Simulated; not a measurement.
# Run report: C$_{6}$H$_{7}$NO, molecular dynamics (part 1 of 2)

C$_{6}$H$_{7}$NO, SMILES Cc1cc(O)ccn1, computed with RKS r2SCAN/6-31G*.

The geometry comes from this level: PBE0-D4/def2-TZVP. Figures and captions count atoms from 1; the log counts them from 0 in places.

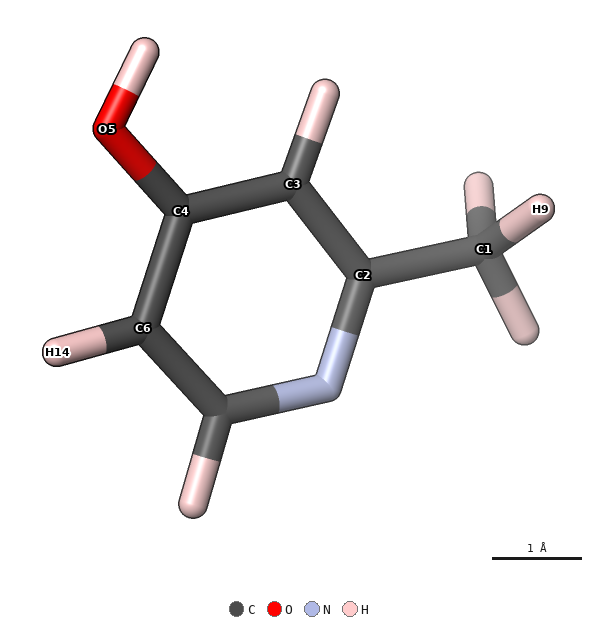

*The starting structure (stick view, seen at a tilt; atoms are numbered from 1 in the order of the input).*

Bond lengths as drawn: C–C 1.38 to 1.50 Å, C–H 1.08 to 1.09 Å, C–N 1.33 Å, C–O 1.35 Å and H–O 0.96 Å.

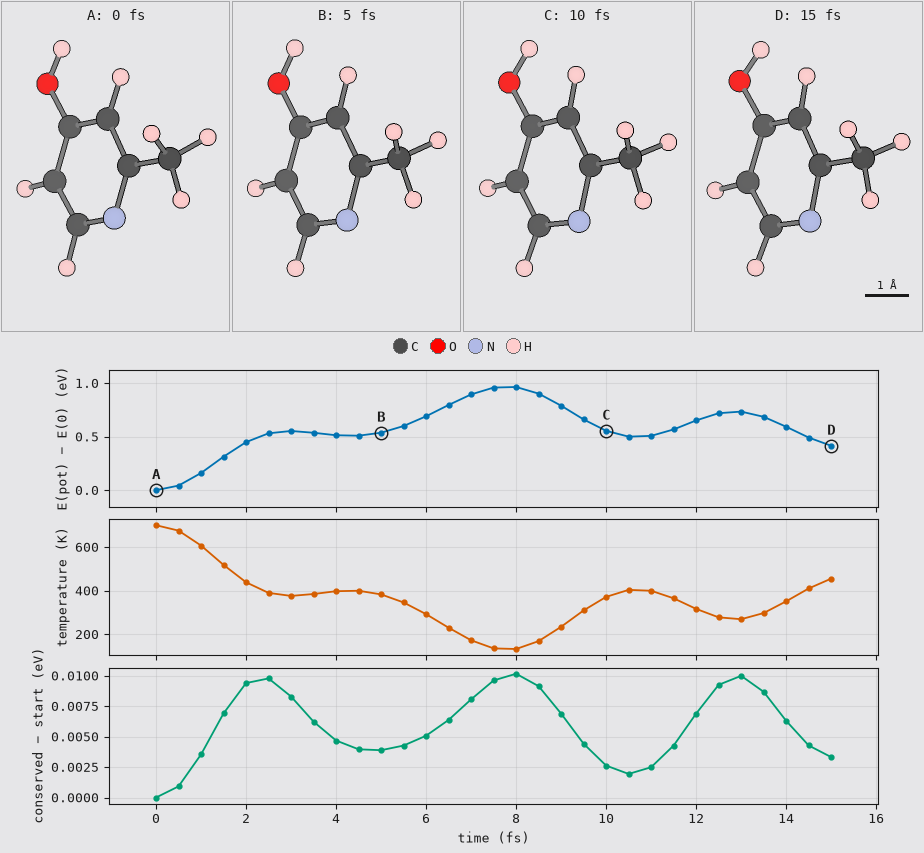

*Frames of the molecular dynamics (ball-and-stick, seen at a tilt) above the curves, on which the letters mark them.*

The trajectory kept here has 31 frames over 15 fs. The temperature starts at 700 K, ranges from 132 to 700 K and averages 306 K over the second half. The potential energy ends 0.415 eV above its first value. The conserved quantity stays within 0.01 eV. After an unweighted best fit of the last frame on the first, the root-mean-square displacement is 0.10 Å, and H12 has moved furthest (0.21 Å).

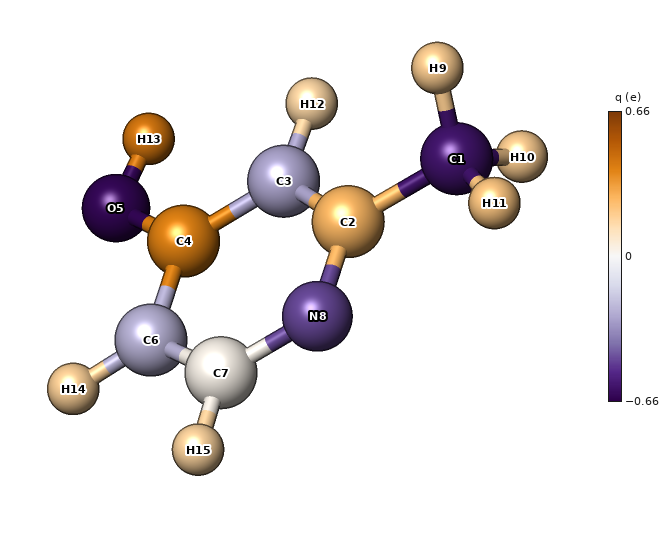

*Mulliken charges, as the colour of each atom (ball-and-stick view, seen at a tilt; atoms are numbered from 1 in the order of the input).*

By element: C −0.59 to +0.40, O −0.63, N −0.46 and H +0.16 to +0.43 e.

The input and output of the run follow.

Input file:
```yaml
crystal:
  periodic: [false, false, false]
  atoms:
    - {symbol: C, position_ang: [0.863722, -2.186922, 0.064614]}
    - {symbol: C, position_ang: [0.117148, -0.890084, 0.018562]}
    - {symbol: C, position_ang: [0.805973, 0.319910, 0.022245]}
    - {symbol: C, position_ang: [0.089893, 1.505370, -0.021345]}
    - {symbol: O, position_ang: [0.676171, 2.719311, -0.021173]}
    - {symbol: C, position_ang: [-1.297780, 1.444281, -0.067381]}
    - {symbol: C, position_ang: [-1.882300, 0.194278, -0.066688]}
    - {symbol: N, position_ang: [-1.211216, -0.954702, -0.025354]}
    - {symbol: H, position_ang: [1.479197, -2.254813, 0.965681]}
    - {symbol: H, position_ang: [1.532133, -2.286519, -0.794873]}
    - {symbol: H, position_ang: [0.156357, -3.014204, 0.058031]}
    - {symbol: H, position_ang: [1.891648, 0.330291, 0.058832]}
    - {symbol: H, position_ang: [1.631670, 2.613164, 0.012939]}
    - {symbol: H, position_ang: [-1.887446, 2.351091, -0.102062]}
    - {symbol: H, position_ang: [-2.965170, 0.109547, -0.102028]}
basis:
  gaussian: {orbitals: "6-31G*"}
hamiltonian: {xc: {name: r2SCAN}}
md: {timestep: 0.5 fs, n_steps: 30, ensemble: nve, temperature: 700, initial_velocities: maxwell_boltzmann, seed: 396}
```

Launched with:
```bash
dft run in.yaml --threads 2 --pin off --events-out ev --progress --plain --max-ram 32768MiB --backend cpu
```

What the program printed:
```
Functional definition: r2SCAN
  name "r2SCAN"
  cite "Furness, Kaplan, Ning, Perdew & Sun, J. Phys. Chem. Lett. 11, 8208 (2020) doi:10.1021/acs.jpclett.0c02405"
  cite "Furness, Kaplan, Ning, Perdew & Sun, J. Phys. Chem. Lett. 11, 9248 (2020) doi:10.1021/acs.jpclett.0c03077"
  parent r2scan
  parameter k0 = 0.174
  parameter k1 = 0.065
  parameter a1 = 4.9479
  exchange = r2scan_x(k0 = k0, k1 = k1, a1 = a1)
  correlation = r2scan_c
1601 factors; their error is unknown
mean field evaluation 1: about -9857.8356 eV, gradient 6.5e1 eV
mean field evaluation 2: about -9852.9161 eV, gradient 7.9e1 eV
mean field evaluation 4: about -9867.3270 eV, gradient 5.2e0 eV
mean field evaluation 8: about -9867.4042 eV, gradient 3.4e-1 eV
mean field evaluation 16: about -9867.2687 eV, gradient 4.2e-3 eV
mean field -9867.26871076 eV, -362.6154368455 hartree, gradient 4.6e-5 eV, S^2 0.000000; 0 other end points of the search recorded, 0 dependent functions left out
the calculation of the forces begins
reference -9867.26871834 eV, -362.6154371242 hartree; 29, 29 occupied and 105, 105 virtual orbitals, 1601 factors
md step     0: t =     0.00 fs  T =   700.0 K  F+E_penalty+E_count = -9867.26871076 eV  E_kin = 1.176266 eV  conserved = -9866.09244477 eV  (32 SCF iters)
these checks for a lower state are left out or cut short: starts, cluster_reference, orbital_swaps, neighbouring_geometries, increment
1601 factors; their error is unknown
mean field -9867.22616941 eV, -362.6138734797 hartree, gradient 1.6e-5 eV, S^2 0.000000; 0 other end points of the search recorded, 0 dependent functions left out
the calculation of the forces begins
reference -9867.22617697 eV, -362.6138737577 hartree; 29, 29 occupied and 105, 105 virtual orbitals, 1601 factors
md step     1: t =     0.50 fs  T =   675.2 K  F+E_penalty+E_count = -9867.22616941 eV  E_kin = 1.134640 eV  conserved = -9866.09152957 eV  (34 SCF iters)
[... from here on the SCF iterations and repeated set-up lines of each step are left out, up to the last step ...]
md step     2: t =     1.00 fs  T =   606.7 K  F+E_penalty+E_count = -9867.10846342 eV  E_kin = 1.019557 eV  conserved = -9866.08890670 eV  (34 SCF iters)
md step     3: t =     1.50 fs  T =   518.0 K  F+E_penalty+E_count = -9866.95595053 eV  E_kin = 0.870412 eV  conserved = -9866.08553863 eV  (34 SCF iters)
md step     4: t =     2.00 fs  T =   438.4 K  F+E_penalty+E_count = -9866.81974130 eV  E_kin = 0.736689 eV  conserved = -9866.08305243 eV  (35 SCF iters)
md step     5: t =     2.50 fs  T =   389.7 K  F+E_penalty+E_count = -9866.73750662 eV  E_kin = 0.654837 eV  conserved = -9866.08266958 eV  (35 SCF iters)
md step     6: t =     3.00 fs  T =   375.8 K  F+E_penalty+E_count = -9866.71571067 eV  E_kin = 0.631555 eV  conserved = -9866.08415583 eV  (34 SCF iters)
md step     7: t =     3.50 fs  T =   384.6 K  F+E_penalty+E_count = -9866.73243166 eV  E_kin = 0.646213 eV  conserved = -9866.08621868 eV  (34 SCF iters)
md step     8: t =     4.00 fs  T =   397.5 K  F+E_penalty+E_count = -9866.75565475 eV  E_kin = 0.667889 eV  conserved = -9866.08776534 eV  (35 SCF iters)
md step     9: t =     4.50 fs  T =   399.5 K  F+E_penalty+E_count = -9866.75985135 eV  E_kin = 0.671363 eV  conserved = -9866.08848832 eV  (34 SCF iters)
md step    10: t =     5.00 fs  T =   382.8 K  F+E_penalty+E_count = -9866.73185715 eV  E_kin = 0.643296 eV  conserved = -9866.08856116 eV  (34 SCF iters)
md step    11: t =     5.50 fs  T =   345.9 K  F+E_penalty+E_count = -9866.66936502 eV  E_kin = 0.581185 eV  conserved = -9866.08818016 eV  (34 SCF iters)
md step    12: t =     6.00 fs  T =   292.2 K  F+E_penalty+E_count = -9866.57839873 eV  E_kin = 0.491026 eV  conserved = -9866.08737252 eV  (34 SCF iters)
md step    13: t =     6.50 fs  T =   230.1 K  F+E_penalty+E_count = -9866.47273079 eV  E_kin = 0.386655 eV  conserved = -9866.08607616 eV  (34 SCF iters)
md step    14: t =     7.00 fs  T =   172.5 K  F+E_penalty+E_count = -9866.37417443 eV  E_kin = 0.289786 eV  conserved = -9866.08438796 eV  (34 SCF iters)
md step    15: t =     7.50 fs  T =   135.3 K  F+E_penalty+E_count = -9866.31012026 eV  E_kin = 0.227284 eV  conserved = -9866.08283655 eV  (34 SCF iters)
md step    16: t =     8.00 fs  T =   132.4 K  F+E_penalty+E_count = -9866.30484973 eV  E_kin = 0.222563 eV  conserved = -9866.08228623 eV  (34 SCF iters)
md step    17: t =     8.50 fs  T =   168.6 K  F+E_penalty+E_count = -9866.36655426 eV  E_kin = 0.283248 eV  conserved = -9866.08330595 eV  (35 SCF iters)
md step    18: t =     9.00 fs  T =   234.3 K  F+E_penalty+E_count = -9866.47926680 eV  E_kin = 0.393709 eV  conserved = -9866.08555815 eV  (54 SCF iters)
md step    19: t =     9.50 fs  T =   309.4 K  F+E_penalty+E_count = -9866.60802513 eV  E_kin = 0.519993 eV  conserved = -9866.08803173 eV  (34 SCF iters)
md step    20: t =    10.00 fs  T =   371.5 K  F+E_penalty+E_count = -9866.71400561 eV  E_kin = 0.624182 eV  conserved = -9866.08982319 eV  (34 SCF iters)
md step    21: t =    10.50 fs  T =   403.6 K  F+E_penalty+E_count = -9866.76871611 eV  E_kin = 0.678208 eV  conserved = -9866.09050799 eV  (34 SCF iters)
md step    22: t =    11.00 fs  T =   399.6 K  F+E_penalty+E_count = -9866.76137691 eV  E_kin = 0.671419 eV  conserved = -9866.08995791 eV  (34 SCF iters)
md step    23: t =    11.50 fs  T =   364.9 K  F+E_penalty+E_count = -9866.70129220 eV  E_kin = 0.613116 eV  conserved = -9866.08817666 eV  (34 SCF iters)
md step    24: t =    12.00 fs  T =   316.3 K  F+E_penalty+E_count = -9866.61710468 eV  E_kin = 0.531549 eV  conserved = -9866.08555548 eV  (34 SCF iters)
md step    25: t =    12.50 fs  T =   277.6 K  F+E_penalty+E_count = -9866.54959582 eV  E_kin = 0.466401 eV  conserved = -9866.08319510 eV  (34 SCF iters)
md step    26: t =    13.00 fs  T =   269.1 K  F+E_penalty+E_count = -9866.53461268 eV  E_kin = 0.452156 eV  conserved = -9866.08245653 eV  (34 SCF iters)
md step    27: t =    13.50 fs  T =   297.3 K  F+E_penalty+E_count = -9866.58332733 eV  E_kin = 0.499556 eV  conserved = -9866.08377103 eV  (33 SCF iters)
md step    28: t =    14.00 fs  T =   351.2 K  F+E_penalty+E_count = -9866.67621656 eV  E_kin = 0.590066 eV  conserved = -9866.08615087 eV  (33 SCF iters)
md step    29: t =    14.50 fs  T =   410.0 K  F+E_penalty+E_count = -9866.77711305 eV  E_kin = 0.688940 eV  conserved = -9866.08817325 eV  (34 SCF iters)
these checks for a lower state are left out or cut short: starts, cluster_reference, orbital_swaps, neighbouring_geometries, increment
1601 factors; their error is unknown
mean field evaluation 256: about -9866.8540 eV, gradient 4.6e-4 eV
mean field -9866.85400147 eV, -362.6001965603 hartree, gradient 2.2e-5 eV, S^2 0.000000; 0 other end points of the search recorded, 0 dependent functions left out
the calculation of the forces begins
reference -9866.85400901 eV, -362.6001968371 hartree; 29, 29 occupied and 105, 105 virtual orbitals, 1601 factors
1601 factors; their error is unknown
mean field -9866.85400147 eV, -362.6001965603 hartree, gradient 2.1e-5 eV, S^2 0.000000; 1 other end points of the search recorded, 0 dependent functions left out
the calculation of the forces begins
reference -9866.85400901 eV, -362.6001968371 hartree; 29, 29 occupied and 105, 105 virtual orbitals, 1601 factors
md step    30: t =    15.00 fs  T =   455.2 K  F+E_penalty+E_count = -9866.85400147 eV  E_kin = 0.764874 eV  conserved = -9866.08912738 eV  (52 SCF iters)
Total energy: -9866.85400901 eV, -362.6001968371 hartree
Atom 0 at     0.883843    -2.200506     0.074259 Å, force    -0.717147     1.713532    -0.706070 eV/Å
Atom 1 at     0.114275    -0.855808     0.042165 Å, force    -0.555737    -2.322043    -0.369892 eV/Å
Atom 2 at     0.804371     0.347129     0.034223 Å, force     0.105189    -0.206004     0.200258 eV/Å
Atom 3 at     0.110732     1.531266    -0.071457 Å, force    -2.455543     0.781530     0.556208 eV/Å
Atom 4 at     0.733276     2.744785     0.004644 Å, force    -1.099818    -0.470315    -0.327227 eV/Å
Atom 5 at    -1.325732     1.447512    -0.087663 Å, force     0.378819     0.884597     0.095245 eV/Å
Atom 6 at    -1.901527     0.151377    -0.036160 Å, force     0.015445     1.532275    -0.415174 eV/Å
Atom 7 at    -1.257022    -1.025018    -0.064949 Å, force     1.780298     1.358990     0.689673 eV/Å
Atom 8 at     1.591699    -2.247783     0.895870 Å, force     0.217340    -0.121003     0.194645 eV/Å
Atom 9 at     1.405917    -2.260404    -0.892060 Å, force     0.178071    -0.349727     0.207215 eV/Å
Atom 10 at     0.116346    -2.958349     0.129492 Å, force    -0.009443    -0.553828     0.126889 eV/Å
Atom 11 at     1.871745     0.402444     0.218351 Å, force     0.319992    -0.348278    -0.131532 eV/Å
Atom 12 at     1.653204     2.522464    -0.107419 Å, force     1.121804     0.250377    -0.003854 eV/Å
Atom 13 at    -1.959808     2.414904    -0.088228 Å, force     1.056987    -1.778704     0.009466 eV/Å
Atom 14 at    -2.983139     0.141290     0.017078 Å, force    -0.336257    -0.371398    -0.125851 eV/Å
Dipole moment:     0.506755     0.203953    -0.004196 e Å
```

Trajectory as extended XYZ (Å, eV, eV/Å), 14 of the 31 frames kept, from step=0 to step=30:
```
15
Properties=species:S:1:pos:R:3:forces:R:3 step=0 time_fs=0.0 energy=-9867.26871 temperature=700.0
C     0.8637   -2.1869    0.0646    0.0410  -0.0782   0.0025
C     0.1171   -0.8901    0.0186    0.2479  -0.0787   0.0101
C     0.8060    0.3199    0.0222    0.3591  -0.0622   0.0129
C     0.0899    1.5054   -0.0213    0.1025   0.0548   0.0027
O     0.6762    2.7193   -0.0212   -0.3056   0.5332  -0.0192
C    -1.2978    1.4443   -0.0674   -0.2402   0.3269  -0.0127
C    -1.8823    0.1943   -0.0667   -0.3012   0.1005  -0.0135
N    -1.2112   -0.9547   -0.0254   -0.4002  -0.6446  -0.0024
H     1.4792   -2.2548    0.9657    0.1015  -0.0286   0.1206
H     1.5321   -2.2865   -0.7949    0.1085  -0.0331  -0.1132
H     0.1564   -3.0142    0.0580   -0.0959  -0.1186  -0.0008
H     1.8916    0.3303    0.0588    0.1895   0.0085   0.0064
H     1.6317    2.6132    0.0129    0.4260  -0.1098   0.0162
H    -1.8874    2.3511   -0.1021   -0.0695   0.1528  -0.0048
H    -2.9652    0.1095   -0.1020   -0.1634  -0.0229  -0.0048
15
Properties=species:S:1:pos:R:3:forces:R:3 step=2 time_fs=1.0 energy=-9867.10846 temperature=606.7
C     0.8650   -2.1826    0.0772   -0.7340   0.1854  -2.3197
C     0.1167   -0.8922    0.0146    0.3262   0.4147   0.3362
C     0.8106    0.3304    0.0233   -0.7357  -0.5818  -0.0424
C     0.0829    1.5125   -0.0262    1.0622  -0.3804   0.0821
O     0.6788    2.7149   -0.0189    0.5518   0.8833  -0.0227
C    -1.2891    1.4390   -0.0682   -1.8356   1.8092  -0.0985
C    -1.8868    0.1981   -0.0635    0.6665  -0.4802  -0.0335
N    -1.2163   -0.9673   -0.0290   -0.3270  -0.0185   0.0123
H     1.4811   -2.3044    0.9000    1.3517   0.0070   2.0731
H     1.5122   -2.2762   -0.8067    0.0294  -0.0285  -0.0283
H     0.1686   -2.9987    0.0470   -0.5191  -0.5331   0.0083
H     1.8790    0.3404    0.0754    0.7801   0.0258   0.0147
H     1.6547    2.6140    0.0029   -0.5611  -0.1151  -0.0051
H    -1.9081    2.3876   -0.1051    0.7869  -1.1563   0.0571
H    -2.9506    0.1128   -0.0890   -0.8423  -0.0318  -0.0335
```

The run behind this (15 atoms in its input) took 2.2 min of wall time on 2 threads of AMD EPYC 7R13. The host was shared with other jobs. The program was a development build.
